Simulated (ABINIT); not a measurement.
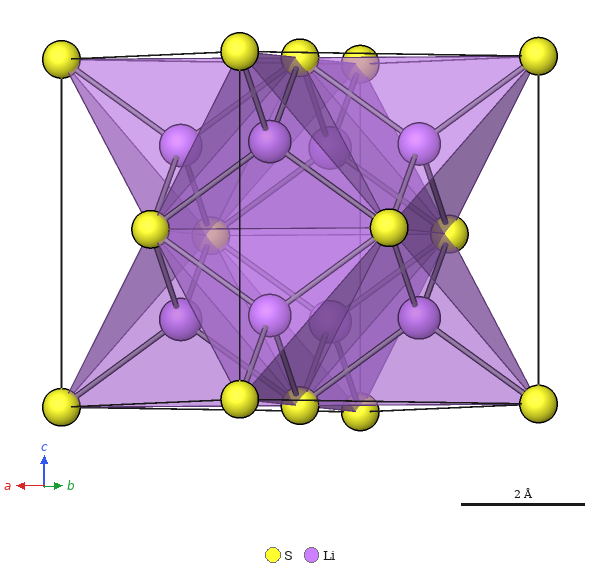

*The structure as given in the input (polyhedral view of the cell 4 times as large as that of the calculation, set on its symmetry axes, seen at an oblique angle; polyhedra are completed across the faces of the cell).*

Li2S: dielectric calculation (part 1 of 2)

- system: Li2S (Fm-3m, 3 atoms in the cell)
- method: Kohn-Sham DFT of a periodic cell, PBE, PseudoDojo NC SR PBE v0.4.1 standard, no spin polarisation (ABINIT 10.8.3)

The structure derives from an entry of the Crystallography Open Database.

The program's output
```
.Version 10.8.3 of ABINIT
 DATASET    1 : space group Fm -3 m (#225); Bravais cF (face-center cubic)
================================================================================
 Values of the parameters that define the memory need for DATASET  1.
     intxc =       0    ionmov =       0      iscf =       7    lmnmax =       6
     lnmax =       6     mgfft =      40  mpssoang =       3    mqgrid =    3001
     natom =       3  nloc_mem =       1    nspden =       1   nspinor =       1
    nsppol =       1      nsym =      48    n1xccc =    2501    ntypat =       2
    occopt =       1   xclevel =       2
       mpw =        2457          nfft =       64000          nkpt =          10
================================================================================
================================================================================

 DATASET    2 : space group Fm -3 m (#225); Bravais cF (face-center cubic)
================================================================================
 Values of the parameters that define the memory need for DATASET  2 (RF).
     intxc =       0      iscf =      -3    lmnmax =       6     lnmax =       6
     mgfft =      40  mpssoang =       3    mqgrid =    3001     natom =       3
  nloc_mem =       1    nspden =       1   nspinor =       1    nsppol =       1
      nsym =      48    n1xccc =    2501    ntypat =       2    occopt =       1
   xclevel =       2
      nfft =       64000          nkpt =         128
================================================================================
================================================================================

 DATASET    3 : space group Fm -3 m (#225); Bravais cF (face-center cubic)
================================================================================
 Values of the parameters that define the memory need for DATASET  3 (RF).
     intxc =       0      iscf =       7    lmnmax =       6     lnmax =       6
     mgfft =      40  mpssoang =       3    mqgrid =    3001     natom =       3
  nloc_mem =       1    nspden =       1   nspinor =       1    nsppol =       1
      nsym =      48    n1xccc =    2501    ntypat =       2    occopt =       1
   xclevel =       2
      nfft =       64000          nkpt =         128
================================================================================
================================================================================

--------------------------------------------------------------------------------
------------- Echo of variables that govern the present computation ------------
--------------------------------------------------------------------------------
 -outvars: echo values of preprocessed input variables --------
            acell      1.0000000000E+00  1.0000000000E+00  1.0000000000E+00 Bohr
              amu      3.20660000E+01  6.94100000E+00
           diemac      6.00000000E+00
             ecut      3.00000000E+01 Hartree
           getddk1          0
           getddk2          0
           getddk3          2
           getwfk1          0
           getwfk2          1
           getwfk3          1
             iscf1          7
             iscf2         -3
             iscf3          7
              ixc          11
           jdtset        1    2    3
                       outvar_i_n : Printing only first  50 k-points.
           kptopt1          1
           kptopt2          2
           kptopt3          2
         kptrlatt        4   -4    4     -4    4    4     -4   -4    4
          kptrlen      4.30026077E+01
            natom           3
            nband1          6
            nband2          6
            nband3          6
           ndtset           3
            ngfft          40      40      40
             nkpt1         10
             nkpt2        128
             nkpt3        128
             nqpt1          0
             nqpt2          1
             nqpt3          1
            nstep          80
             nsym          48
           ntypat           2
        optdriver1          0
        optdriver2          1
        optdriver3          1
           prtden           0
        prtebands           0
           prteig           0
            prtwf1          1
            prtwf2          1
            prtwf3          0
           rfelfd1          0
           rfelfd2          2
           rfelfd3          3
            rprim      0.0000000000E+00  5.3753259615E+00  5.3753259615E+00
                       5.3753259615E+00  0.0000000000E+00  5.3753259615E+00
                       5.3753259615E+00  5.3753259615E+00  0.0000000000E+00
           shiftk      5.00000000E-01  5.00000000E-01  5.00000000E-01
          spgroup         225
           tolvrs1     1.00000000E-15
           tolvrs2     0.00000000E+00
           tolvrs3     1.00000000E-09
           tolwfr1     0.00000000E+00
           tolwfr2     1.00000000E-18
           tolwfr3     0.00000000E+00
            typat      1  2  2
                       outvars : Printing only first  50 k-points.
           xangst      0.0000000000E+00  0.0000000000E+00  0.0000000000E+00
                       4.2667499971E+00  4.2667499971E+00  4.2667499971E+00
                       1.4222499990E+00  1.4222499990E+00  1.4222499990E+00
            xcart      0.0000000000E+00  0.0000000000E+00  0.0000000000E+00
                       8.0629889422E+00  8.0629889422E+00  8.0629889422E+00
                       2.6876629807E+00  2.6876629807E+00  2.6876629807E+00
             xred      0.0000000000E+00  0.0000000000E+00  0.0000000000E+00
                       7.5000000000E-01  7.5000000000E-01  7.5000000000E-01
                       2.5000000000E-01  2.5000000000E-01  2.5000000000E-01
            znucl       16.00000    3.00000

================================================================================

 chkinp: Checking input parameters for consistency, jdtset=   1.

 chkinp: Checking input parameters for consistency, jdtset=   2.

 chkinp: Checking input parameters for consistency, jdtset=   3.

================================================================================
== DATASET  1 ==================================================================

--- !DatasetInfo
iteration_state: {dtset: 1, }
dimensions: {natom: 3, nkpt: 10, mband: 6, nsppol: 1, nspinor: 1, nspden: 1, mpw: 2457, }
cutoff_energies: {ecut:  30.0, pawecutdg:  -1.0, }
electrons: {nelect:   1.20000000E+01, charge:   0.00000000E+00, occopt:   1.00000000E+00, tsmear:   1.00000000E-02, }
meta: {optdriver: 0, ionmov: 0, optcell: 0, iscf: 7, paral_kgb: 0, }
...

 Exchange-correlation functional for the present dataset will be:
  GGA: Perdew-Burke-Ernzerhof functional - ixc=11
  J.P.Perdew, K.Burke, M.Ernzerhof, PRL 77, 3865 (1996)

 Real(R)+Recip(G) space primitive vectors, cartesian coordinates (Bohr,Bohr^-1):
 R(1)=  0.0000000  5.3753260  5.3753260  G(1)= -0.0930176  0.0930176  0.0930176
 R(2)=  5.3753260  0.0000000  5.3753260  G(2)=  0.0930176 -0.0930176  0.0930176
 R(3)=  5.3753260  5.3753260  0.0000000  G(3)=  0.0930176  0.0930176 -0.0930176
 Unit cell volume ucvol=  3.1063073E+02 bohr^3
 Angles (23,13,12)=  6.00000000E+01  6.00000000E+01  6.00000000E+01 degrees

 getcut: wavevector=  0.0000  0.0000  0.0000  ngfft=  40  40  40
         ecut(hartree)=     30.000   => boxcut(ratio)=   2.13410

--- Pseudopotential description ------------------------------------------------
- pspini: atom type   1  psp file is ./S.upf
  16.00000   6.00000  171031                  znucl, zion, pspdat
12 -101130 2 -1 1146                          pspcod,pspxc,lmax,lloc,mmax
     nproj     2     2     2

- pspini: atom type   2  psp file is ./Li.upf
   3.00000   3.00000  171031                  znucl, zion, pspdat
12 -101130 1 -1 1944                          pspcod,pspxc,lmax,lloc,mmax
     nproj     2     2     0

   1.74064998E+02                                ecore*ucvol(ha*bohr**3)
--------------------------------------------------------------------------------

================================================================================

--- !BeginCycle
iteration_state: {dtset: 1, }
solver: {iscf: 7, nstep: 80, nline: 4, wfoptalg: 0, }
tolerances: {tolvrs: 1.00E-15, }
...

     iter   Etot(hartree)      deltaE(h)  residm     vres2
 ETOT  1  -25.541054504209    -2.554E+01 7.055E-02 7.414E+01
 ETOT  2  -25.591405038234    -5.035E-02 2.668E-06 1.272E+01
 ETOT  3  -25.593412620930    -2.008E-03 5.509E-06 1.322E-01
 ETOT  4  -25.593422491264    -9.870E-06 1.394E-07 4.585E-03
 ETOT  5  -25.593422718625    -2.274E-07 4.611E-09 6.729E-04
 ETOT  6  -25.593422747013    -2.839E-08 8.369E-11 1.227E-05
 ETOT  7  -25.593422747461    -4.481E-10 7.468E-12 8.385E-08
 ETOT  8  -25.593422747466    -4.420E-12 1.101E-13 3.477E-10
 ETOT  9  -25.593422747466    -4.867E-13 1.375E-16 1.090E-11
 ETOT 10  -25.593422747466     6.111E-13 1.353E-17 5.063E-14
 ETOT 11  -25.593422747467    -1.339E-12 1.785E-20 5.618E-16

 At SCF step   11       vres2   =  5.62E-16 < tolvrs=  1.00E-15 =>converged.

 Cartesian components of stress tensor (hartree/bohr^3)
  sigma(1 1)=  2.47995914E-05  sigma(3 2)=  0.00000000E+00
  sigma(2 2)=  2.47995914E-05  sigma(3 1)=  0.00000000E+00
  sigma(3 3)=  2.47995914E-05  sigma(2 1)=  0.00000000E+00

--- !ResultsGS
iteration_state: {dtset: 1, }
comment   : Summary of ground state results
lattice_vectors:
- [  0.0000000,   5.3753260,   5.3753260, ]
- [  5.3753260,   0.0000000,   5.3753260, ]
- [  5.3753260,   5.3753260,   0.0000000, ]
lattice_lengths: [   7.60186,    7.60186,    7.60186, ]
lattice_angles: [ 60.000,  60.000,  60.000, ] # degrees, (23, 13, 12)
lattice_volume:   3.1063073E+02
convergence: {deltae: -1.339E-12, res2:  5.618E-16, residm:  1.785E-20, diffor: null, }
etotal    :  -2.55934227E+01
entropy   :   0.00000000E+00
fermie    :   3.51908651E-02
cartesian_stress_tensor: # hartree/bohr^3
- [  2.47995914E-05,   0.00000000E+00,   0.00000000E+00, ]
- [  0.00000000E+00,   2.47995914E-05,   0.00000000E+00, ]
- [  0.00000000E+00,   0.00000000E+00,   2.47995914E-05, ]
pressure_GPa:  -7.2963E-01
xred      :
- [  0.0000E+00,   0.0000E+00,   0.0000E+00,  S]
- [  7.5000E-01,   7.5000E-01,   7.5000E-01, Li]
- [  2.5000E-01,   2.5000E-01,   2.5000E-01, Li]
cartesian_forces: # hartree/bohr
- [ -0.00000000E+00,  -0.00000000E+00,  -0.00000000E+00, ]
- [ -0.00000000E+00,  -0.00000000E+00,  -0.00000000E+00, ]
- [ -0.00000000E+00,  -0.00000000E+00,  -0.00000000E+00, ]
force_length_stats: {min:   0.00000000E+00, max:   0.00000000E+00, mean:   0.00000000E+00, }
...

 Integrated electronic density in atomic spheres:
 ------------------------------------------------
 Atom  Sphere_radius  Integrated_density
    1        2.00000          3.92708432
    2        2.00000          2.26130721
    3        2.00000          2.26130721
================================================================================

 ----iterations are completed or convergence reached----

 Mean square residual over all n,k,spin=   52.925E-22; max=  17.848E-21
 reduced coordinates (array xred) for    3 atoms
       0.000000000000      0.000000000000      0.000000000000
       0.750000000000      0.750000000000      0.750000000000
       0.250000000000      0.250000000000      0.250000000000
 rms dE/dt=  0.0000E+00; max dE/dt=  0.0000E+00; dE/dt below (all hartree)
    1       0.000000000000      0.000000000000      0.000000000000
    2       0.000000000000      0.000000000000      0.000000000000
    3       0.000000000000      0.000000000000      0.000000000000

 cartesian coordinates (angstrom) at end:
    1      0.00000000000000     0.00000000000000     0.00000000000000
    2      4.26674999710697     4.26674999710697     4.26674999710697
    3      1.42224999903566     1.42224999903566     1.42224999903566

 cartesian forces (hartree/bohr) at end:
    1     -0.00000000000000    -0.00000000000000    -0.00000000000000
    2     -0.00000000000000    -0.00000000000000    -0.00000000000000
    3     -0.00000000000000    -0.00000000000000    -0.00000000000000
 frms,max,avg= 0.0000000E+00 0.0000000E+00   0.000E+00  0.000E+00  0.000E+00 h/b

 cartesian forces (eV/Angstrom) at end:
    1     -0.00000000000000    -0.00000000000000    -0.00000000000000
    2     -0.00000000000000    -0.00000000000000    -0.00000000000000
    3     -0.00000000000000    -0.00000000000000    -0.00000000000000
 frms,max,avg= 0.0000000E+00 0.0000000E+00   0.000E+00  0.000E+00  0.000E+00 e/A
 length scales=  1.000000000000  1.000000000000  1.000000000000 bohr
              =  0.529177210544  0.529177210544  0.529177210544 angstroms
 Fermi (or HOMO) energy (hartree) =   0.03519   Average Vxc (hartree)=  -0.31264
 Eigenvalues (hartree) for nkpt=  10  k points:
 kpt#   1, nband=  6, wtk=  0.09375, kpt= -0.1250 -0.2500  0.0000 (reduced coord)
  -1.58362   -1.58239   -0.36007   -0.01127    0.01961    0.02457
 prteigrs : prtvol=0 or 1, do not print more k-points.

--- !EnergyTerms
iteration_state     : {dtset: 1, }
comment             : Components of total free energy in Hartree
kinetic             :  1.43661829153626E+01
hartree             :  4.78355963149475E+00
xc                  : -6.62193059969507E+00
Ewald energy        : -1.51124385804104E+01
psp_core            :  5.60359885072571E-01
local_psp           : -1.58147592809322E+01
non_local_psp       : -7.75439671835923E+00
total_energy        : -2.55934227474670E+01
total_energy_eV     : -6.96432511738000E+02
band_energy         : -7.10645598460081E+00
...

 Cartesian components of stress tensor (hartree/bohr^3)
  sigma(1 1)=  2.47995914E-05  sigma(3 2)=  0.00000000E+00
  sigma(2 2)=  2.47995914E-05  sigma(3 1)=  0.00000000E+00
  sigma(3 3)=  2.47995914E-05  sigma(2 1)=  0.00000000E+00

-Cartesian components of stress tensor (GPa)         [Pressure= -7.2963E-01 GPa]
- sigma(1 1)=  7.29629170E-01  sigma(3 2)=  0.00000000E+00
- sigma(2 2)=  7.29629170E-01  sigma(3 1)=  0.00000000E+00
- sigma(3 3)=  7.29629170E-01  sigma(2 1)=  0.00000000E+00

================================================================================
== DATASET  2 ==================================================================

--- !DatasetInfo
iteration_state: {dtset: 2, }
dimensions: {natom: 3, nkpt: 128, mband: 6, nsppol: 1, nspinor: 1, nspden: 1, mpw: 2457, }
cutoff_energies: {ecut:  30.0, pawecutdg:  -1.0, }
electrons: {nelect:   1.20000000E+01, charge:   0.00000000E+00, occopt:   1.00000000E+00, tsmear:   1.00000000E-02, }
meta: {optdriver: 1, rfelfd: 2, }
...

 mkfilename : getwfk/=0, take file _WFK from output of DATASET   1.

 Exchange-correlation functional for the present dataset will be:
  GGA: Perdew-Burke-Ernzerhof functional - ixc=11
  J.P.Perdew, K.Burke, M.Ernzerhof, PRL 77, 3865 (1996)
```
